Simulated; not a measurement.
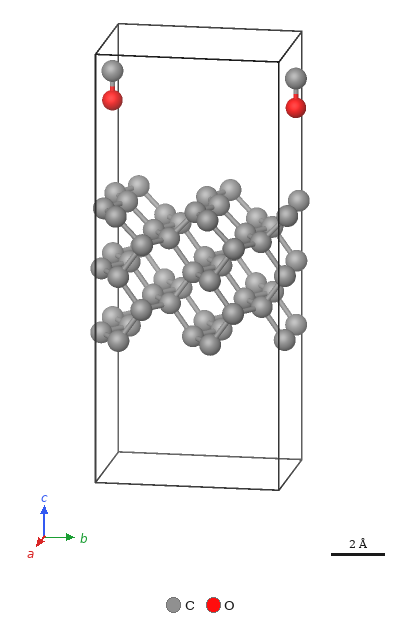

Figure 1. The structure (ball-and-stick view of the cell of the calculation, with the vacuum cut short, seen slightly off an axis). Near neighbours in the crystal (not all of them lie inside the picture): C has 3 C at 1.43 to 1.54 Å; C has 4 C at 1.48 to 1.59 Å; O has 1 C at 1.15 Å; C has 1 O at 1.15 Å.

## Single-point calculation, with input and output: C₄₁O (part 1 of 2)

C₄₁O (slab, 42 atoms in the cell), computed with DFT PBE+D3(BJ), scalar-relativistic, plane waves, PAW, PAW set soft_1, no spin polarisation.

The structure derives from an entry of the Crystallography Open Database.

**Input file**
```yaml
crystal:
  lattice:
    - [5.0304222917, 0.0, 0.0]
    - [0.0, 7.1140914293, 0.0]
    - [0.0, 0.0, 23.8251415892]
  atoms:
    - { symbol: C, position: [0.25, 0.0, 0.1678898732] }
    - { symbol: C, position: [0.25, 0.5, 0.1678898732] }
    - { symbol: C, position: [0.75, 0.0, 0.1678898732] }
    - { symbol: C, position: [0.75, 0.5, 0.1678898732] }
    - { symbol: C, position: [0.0, 0.125, 0.1678898732] }
    - { symbol: C, position: [0.0, 0.625, 0.1678898732] }
    - { symbol: C, position: [0.5, 0.125, 0.1678898732] }
    - { symbol: C, position: [0.5, 0.625, 0.1678898732] }
    - { symbol: C, position: [0.0, 0.25, 0.2206746833] }
    - { symbol: C, position: [0.0, 0.75, 0.2206746833] }
    - { symbol: C, position: [0.5, 0.25, 0.2206746833] }
    - { symbol: C, position: [0.5, 0.75, 0.2206746833] }
    - { symbol: C, position: [0.25, 0.375, 0.2206746833] }
    - { symbol: C, position: [0.25, 0.875, 0.2206746833] }
    - { symbol: C, position: [0.75, 0.375, 0.2206746833] }
    - { symbol: C, position: [0.75, 0.875, 0.2206746833] }
    - { symbol: C, position: [0.25, 0.0011909171, 0.2733210082] }
    - { symbol: C, position: [0.25, 0.5011909171, 0.2733210082] }
    - { symbol: C, position: [0.75, 0.0011909171, 0.2733210082] }
    - { symbol: C, position: [0.75, 0.5011909171, 0.2733210082] }
    - { symbol: C, position: [0.0, 0.1238090829, 0.2733210082] }
    - { symbol: C, position: [0.0, 0.6238090829, 0.2733210082] }
    - { symbol: C, position: [0.5, 0.1238090829, 0.2733210082] }
    - { symbol: C, position: [0.5, 0.6238090829, 0.2733210082] }
    - { symbol: C, position: [0.0, 0.2547373826, 0.3275705906] }
    - { symbol: C, position: [0.0, 0.7547373826, 0.3275705906] }
    - { symbol: C, position: [0.5, 0.2547373826, 0.3275705906] }
    - { symbol: C, position: [0.5, 0.7547373826, 0.3275705906] }
    - { symbol: C, position: [0.25, 0.3702626174, 0.3275705906] }
    - { symbol: C, position: [0.25, 0.8702626174, 0.3275705906] }
    - { symbol: C, position: [0.75, 0.3702626174, 0.3275705906] }
    - { symbol: C, position: [0.75, 0.8702626174, 0.3275705906] }
    - { symbol: C, position: [0.25, 0.0143353733, 0.372511599] }
    - { symbol: C, position: [0.25, 0.5143353733, 0.372511599] }
    - { symbol: C, position: [0.75, 0.0143353733, 0.372511599] }
    - { symbol: C, position: [0.75, 0.5143353733, 0.372511599] }
    - { symbol: C, position: [0.0, 0.1106646267, 0.372511599] }
    - { symbol: C, position: [0.0, 0.6106646267, 0.372511599] }
    - { symbol: C, position: [0.5, 0.1106646267, 0.372511599] }
    - { symbol: C, position: [0.5, 0.6106646267, 0.372511599] }
    - { symbol: O, position: [0.375, 0.0143353733, 0.5320069785] }
    - { symbol: C, position: [0.375, 0.0143353733, 0.580275317] }
basis:
  ecutwfc: 420
kpoints:
  mp_grid: { grid: [5, 4, 1] }
hamiltonian:
  xc: pbe
  pseudopotentials: { kind: paw, paw: { folder: soft_1 } }
  dispersion: d3bj
scf:
  occupations: { method: gaussian, width: 0.05 }
output:
  forces: true
  eigenvalues: true
  write_density: true
  write_potential: true
  elf: true
  volumetric_format: npy
efield:
  axis: 3
  dipole_correction: true
  ramp_width: 0.04
```

Run on 4 threads of Intel Xeon @ 2.50GHz (Skylake/Cascade Lake), 32 GiB of memory available, shared host.

Launched with:
```bash
dft run input.yaml --threads 4 --pin off --max-ram 12288MiB --backend cpu --events-out ev --progress --plain --runs-dir out
```

**Output**
```
Engine: dft, x86_64-unknown-linux-gnu
Pseudopotentials: kind: paw
Pseudopotential: C, paw, valence charge 4, recommended cutoff 420 eV (normal), [file]
Pseudopotential: O, paw, valence charge 6, recommended cutoff 420 eV (normal), [file]
Functional definition: PBE
  parameter kappa = 0.804
  parameter beta = 0.06672455060314922
  exchange = pbe_x(kappa = kappa, mu = beta*pi^2/3)
  correlation = pbe_c(beta = beta)
Crystal: 42 atoms, lattice volume = 852.628 Å³
Basis set: ecut = 420 eV, 16745 PW (Γ), exchange–correlation on 72×96×320 points (8 copies of the dense FFT grid, shifted against one another)
Bands: 127, of which v1, the nominal top of the filled ones, is band 85 counted from 1 (84 counted from 0)
Symmetry: 1 space group operations
Space group: P1 (ITA 1), of the structure as read, at distance tolerance 9.5e-5 Å
k-points: 11 of 20 (time reversal used)
Non-local potential: C, projectors of the file, l = 0: 2, l = 1: 2, l = 2: 1
Non-local potential: O, projectors of the file, l = 0: 2, l = 1: 2, l = 2: 1
PAW form: soft (Blöchl's): semilocal exchange-correlation on the pseudo side does not see the compensation charge
PAW one-centre angular grid: C, 110 points (default); XC on 64 Gauss nodes
PAW one-centre angular grid: O, 110 points (default); XC on 64 Gauss nodes
Initial wavefunctions: pseudopotential atomic-orbital guess
Functional: x = pbe(κ = 0.804, μ = 0.2195149727645171), c = pbe(β = 0.06672455060314922)
SCF iter   1: F=—  HF=-10841.702631 eV  |F-HF|=—  |Δ(HF+E_count)|=         —  Δρ=7.44e-2  dr2=3.97e1  ethr=3.10e-3  p=0.000 e·Å  D=6.31e-8 V/Å  ΔV_dip=-0.00 eV  dr2_dipole=4.40e-1  V_vac-E_F(+/−)=8.38/8.38 eV  ⟨swp⟩=7.2  Hψ=8188  notcnv=0  defer=235
efield: sawtooth ramp at fractional position 0.8541 (placed from the atoms, in the widest stretch of the axis that holds none; the zero of the levels goes with the place), width 0.0400; the density the first Hamiltonian is built on has a dipole p = 0.000 e·Å; the dipole correction subtracts the counter field D = 6.31e-8 V/Å, which shifts the + side's vacuum level by -0.00 eV against the − side's; the planar-averaged density in the ramp window peaks in size at 2.1e-7 e/Å³
preconditioner: auto → LDOS  [insulator: Δε(μ)=0.059 eV  Ē_g=15.673 eV  σ=0.050 eV  W_gap=0.59  n_scr=132 (ndim 8)  ℏωp=16.6 eV  f_vac=0.604  D(μ)=7.45/eV (n_scr^D=24)  ε∞_Penn≈2.1  β→1.0]
SCF iter   2: F=—  HF=-10833.690042 eV  |F-HF|=—  |Δ(HF+E_count)|=    8.01e0  Δρ=4.98e-2  dr2=4.28e1  ethr=3.10e-3  p=0.720 e·Å  D=1.53e-1 V/Å  ΔV_dip=-3.64 eV  dr2_dipole=2.80e0  V_vac-E_F(+/−)=2.62/6.26 eV  ⟨swp⟩=6.3  Hψ=3953  notcnv=0  defer=370
SCF iter   3: F=—  HF=-10831.877514 eV  |F-HF|=—  |Δ(HF+E_count)|=    1.81e0  Δρ=4.10e-2  dr2=1.43e1  ethr=3.10e-3  p=-0.163 e·Å  D=-3.46e-2 V/Å  ΔV_dip=0.82 eV  dr2_dipole=5.35e-2  V_vac-E_F(+/−)=7.44/6.62 eV  ⟨swp⟩=4.0  Hψ=4440  notcnv=0  defer=377
SCF iter   4: F=—  HF=-10828.365311 eV  |F-HF|=—  |Δ(HF+E_count)|=    3.51e0  Δρ=6.28e-3  dr2=6.42e-1  ethr=3.10e-3  p=0.165 e·Å  D=3.51e-2 V/Å  ΔV_dip=-0.84 eV  dr2_dipole=1.39e-1  V_vac-E_F(+/−)=5.69/6.53 eV  ⟨swp⟩=4.0  Hψ=3574  notcnv=0  defer=366
SCF iter   5: F=—  HF=-10828.312769 eV  |F-HF|=—  |Δ(HF+E_count)|=   5.25e-2  Δρ=2.08e-3  dr2=9.90e-2  ethr=3.77e-4  p=0.143 e·Å  D=3.03e-2 V/Å  ΔV_dip=-0.72 eV  dr2_dipole=2.29e-2  V_vac-E_F(+/−)=5.65/6.37 eV  ⟨swp⟩=2.2  Hψ=2644  notcnv=0  defer=372
SCF iter   6: F=—  HF=-10828.316448 eV  |F-HF|=—  |Δ(HF+E_count)|=   3.68e-3  Δρ=1.15e-3  dr2=1.57e-2  ethr=5.82e-5  p=0.119 e·Å  D=2.53e-2 V/Å  ΔV_dip=-0.60 eV  dr2_dipole=3.65e-4  V_vac-E_F(+/−)=5.54/6.15 eV  ⟨swp⟩=2.5  Hψ=2105  notcnv=0  defer=372
SCF iter   7: F=—  HF=-10828.313640 eV  |F-HF|=—  |Δ(HF+E_count)|=   2.81e-3  Δρ=3.43e-4  dr2=2.67e-3  ethr=9.22e-6  p=0.102 e·Å  D=2.16e-2 V/Å  ΔV_dip=-0.51 eV  dr2_dipole=1.23e-4  V_vac-E_F(+/−)=5.57/6.08 eV  ⟨swp⟩=2.5  Hψ=2000  notcnv=0  defer=372
SCF iter   8: F=—  HF=-10828.313476 eV  |F-HF|=—  |Δ(HF+E_count)|=   1.64e-4  Δρ=1.20e-4  dr2=2.15e-4  ethr=1.57e-6  p=0.089 e·Å  D=1.89e-2 V/Å  ΔV_dip=-0.45 eV  dr2_dipole=2.40e-5  V_vac-E_F(+/−)=5.59/6.04 eV  ⟨swp⟩=2.5  Hψ=1978  notcnv=0  defer=372
SCF iter   9: F=—  HF=-10828.313474 eV  |F-HF|=—  |Δ(HF+E_count)|=   2.03e-6  Δρ=3.70e-5  dr2=2.45e-5  ethr=1.26e-7  p=0.089 e·Å  D=1.88e-2 V/Å  ΔV_dip=-0.45 eV  dr2_dipole=2.93e-6  V_vac-E_F(+/−)=5.59/6.03 eV  ⟨swp⟩=2.0  Hψ=1969  notcnv=0  defer=372
SCF iter  10: F=—  HF=-10828.314004 eV  |F-HF|=—  |Δ(HF+E_count)|=   5.30e-4  Δρ=2.00e-5  dr2=3.99e-6  ethr=1.44e-8  p=0.088 e·Å  D=1.87e-2 V/Å  ΔV_dip=-0.45 eV  dr2_dipole=3.77e-8  V_vac-E_F(+/−)=5.59/6.03 eV  ⟨swp⟩=2.0  Hψ=1856  notcnv=0  defer=372
SCF iter  11: F=—  HF=-10828.314004 eV  |F-HF|=—  |Δ(HF+E_count)|=   5.57e-7  Δρ=4.54e-6  dr2=2.02e-7  ethr=2.35e-9  p=0.088 e·Å  D=1.87e-2 V/Å  ΔV_dip=-0.45 eV  dr2_dipole=8.54e-9  V_vac-E_F(+/−)=5.59/6.03 eV  ⟨swp⟩=2.1  Hψ=1867  notcnv=0  defer=372
SCF iter  12: F=-10828.314005 eV  HF=-10828.314005 eV  |F-HF|=6.14e-8  |Δ(HF+E_count)|=   2.88e-7  Δρ=1.35e-6  dr2=1.93e-8  ethr=5.88e-11  p=0.088 e·Å  D=1.87e-2 V/Å  ΔV_dip=-0.45 eV  dr2_dipole=1.44e-9  V_vac-E_F(+/−)=5.59/6.03 eV  ⟨swp⟩=42.0  Hψ=21418  notcnv=0
SCF 1 converged in 12 iterations: F = -10828.314005 eV  dr2 = 1.93e-8
  greatest PAW one-centre occupation: 0.892 electrons in one spin orbital (limit 2), on the O atom at site 40 (counted from 0), in its partial waves of l = 0
```

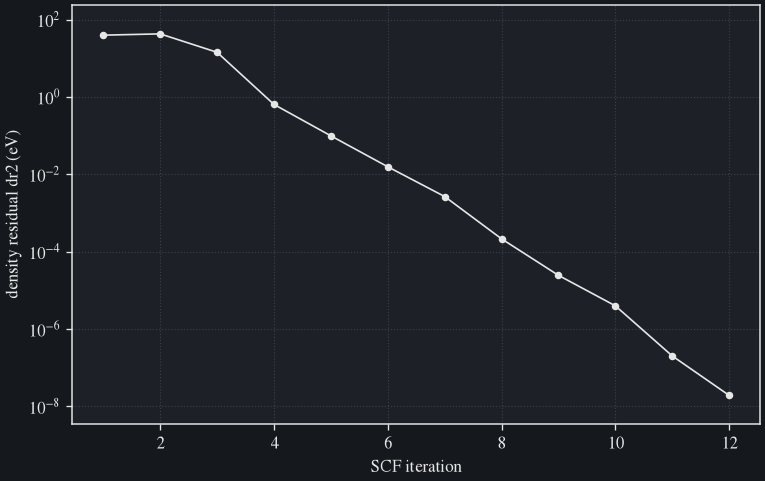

Figure 2. Convergence of the self-consistent field: density residual dr2 against the SCF iteration. The residual falls almost steadily, with no more than small rises.

```
WARN: The output density's exchange-correlation potential varies sharply where the density is thin. Do not read a vacuum level from v_tot or v_xc, or from such a field of the output density. On a cell that repeats whose density bears no net charge and no dipole along the vacuum's axis use v_es (v_loc + v_h of the components); under efield.dipole_correction with no amplitude use v_es + v_field, which holds any external_charges[].barrier, or the levels of the report's work_function block, which leave it out; under a non-zero efield.amplitude the vacuum is tilted and has no level; on a cell that repeats and bears such a dipole with no correction it is tilted too, and efield.dipole_correction with no amplitude gives each side of its ramp a level where efield: is served; in a cell that repeats whose density bears a net charge (total_charge, or a fill off its count) it is curved and has none; of a slab under crystal.periodic whose density bears no net charge use v_es, which has a level on each side, short of where the two are joined; of another it falls or rises all the way out and has none; of a slab beside external_charges read slab_vacuum_level instead, which it has where they leave it neutral. The grid or the basis barely resolves most such structure, and the values can differ between equally converged runs; as a rule a tighter scf.convergence.dr2_threshold does not remove it. Where the density itself ripples (under the LDA too) a higher basis.ecutwfc lessens it. The files hold the spikes' plane waves up to the density's cutoff. Files: v_tot_of_output_density and the like, and their columns of v_z.tsv (output.write_potential); v_xc_of_output_density and the like, and their columns of v_comp_z.tsv (output.write_potential_components). Measured: with its Gaussian average of σ = 0.25 Å subtracted twice, the exchange-correlation potential is over 0.1 eV at 3342 of the grid points where the equally averaged density (valence and model cores) is under 1e-3 e/Å³, and 1.45 eV at the most among them, at an averaged density of 8.8e-4 e/Å³. The input density's (outcome.potential() and, of a run that writes arrays, v_tot and v_xc) is over 0.1 eV, so measured, at 3343 points of its own thin density, 1.45 eV at the most. See output.write_potential in the manual, Limitations
SCF converged after 12 iterations
Free energy (F): -10828.314005 eV
Harris-Foulkes:  -10828.314005 eV  (|F-HF|=6.14e-8)
Internal energy: -10828.303876 eV  (E = F + TS)
E sigma→0 (E₀):  -10828.308940 eV
Entropy (-TS):   -0.010129 eV (-0.241 meV/atom)
Fermi energy:    -0.334951 eV
Dipole field:    D = 0.018715 V/Å  (p = 0.088182 e·Å, saw-weighted, corrected)
Work function:   Φ+ = 5.5860 eV   Φ− = 6.0319 eV
Levels:          The Fermi level and band energies are counted from a zero that moves with the ramp; work functions are not
--- Per-component energies (eV) ---
  E_band       = -1564.328896
  E_kinetic    = 3784.254661
  E_local      = -139947.186967  (includes V_loc(G=0)·N_el)
  E_nonlocal   = 1006.455323
  E_hartree    = 68202.792134
  E_xc         = -1997.338723
  E_vxc        = -2465.416931  (∫ρ·V_xc dr)
  E_paw        = -4257.781728  (= ΣΔE_a)
  E_vpaw       = -354.484089  (= ΣTr[D̂ρ^β])
  E_aug_tail   = 0.001570  (compensation charges beyond the density's cutoff)
  E_efield     = 0.000825  (sawtooth field / dipole correction)
  E_vefield    = 6.465994  (∫n·V_field dr)
  E_ewald      = 62386.545418
  E_disp       = -6.046390  (pairwise vdW)
  E_smearing   = -0.010129  (= −TS)
  E_closure    = 0.000000  (closes the sum)
  Σ components = -10828.314005   (vs F -10828.314005, Δ=0.00e0)
```

The PBE+D3(BJ) single point behind this (42 atoms in its input) needed 47 s of wall time on 4 threads of Intel Xeon Platinum 8259CL (Skylake/Cascade Lake). The machine was shared, so the time is rough. The program was a development build.
